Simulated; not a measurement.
# MgSe: the best doping with electrons

MgSe (space group Fm3̄m, No. 225), with a = 5.451 Å, at 300 K. Bands from Quantum ESPRESSO (LDA, 18 × 18 × 18 k-points) were interpolated to a fine mesh. The Boltzmann equation is solved for rigid bands with a constant relaxation time τ.

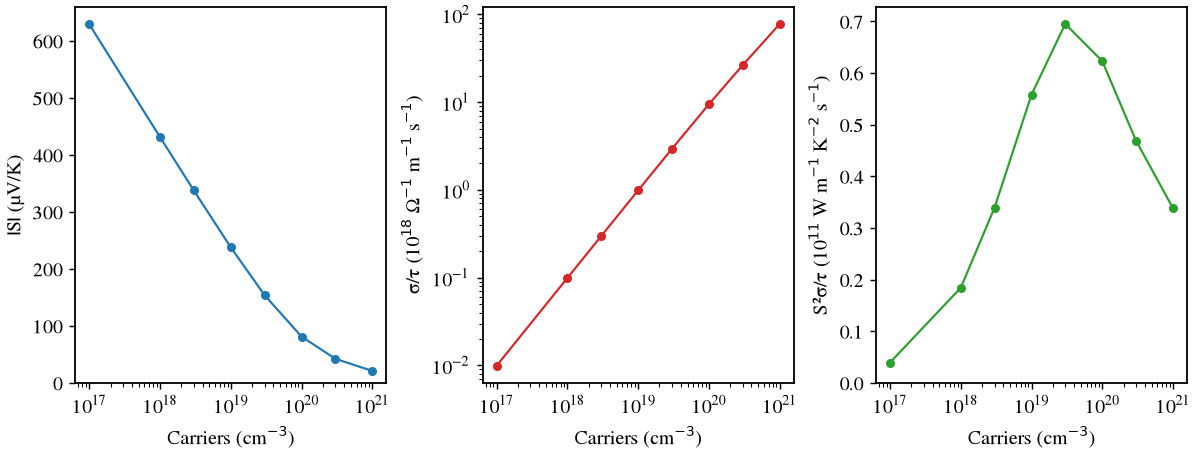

|S| falls with doping while the conductivity rises, so their combination S²σ has a best doping. Of the dopings shown, 3 × 10¹⁹ cm⁻³ gives the largest S²σ/τ, 6.95 × 10¹⁰ W m⁻¹ K⁻² s⁻¹, with |S| = 154 µV/K. To turn this into a power factor one needs τ, which these bands don't give: with τ = 10 fs it would be 7.0 µW cm⁻¹ K⁻². Whether the crystal can be doped that far is another question. The runs have no spin–orbit coupling.

Unless a measurement is named, the values are calculated.

Measured cost of this study's runs, whether or not they are used above (Quantum ESPRESSO's pw.x, LDA, MgSe, 2 atoms, cutoff 86 Ry), all on 4 MPI ranks of Intel Xeon 6975P-C (Granite Rapids), shared host:

| run | k-mesh | dense mesh | wall time |
| --- | --- | --- | --- |
| SCF | 8×8×8 | – | 4.5 s |
| states at fixed density | 18×18×18 | 18×18×18 | 17 s |
| bands at fixed density | – | – | 15 s |

Each time is that of one step. Some steps read the files of earlier runs, which need not all be listed here.

[This study's Quantum ESPRESSO runs used version 7.5.]
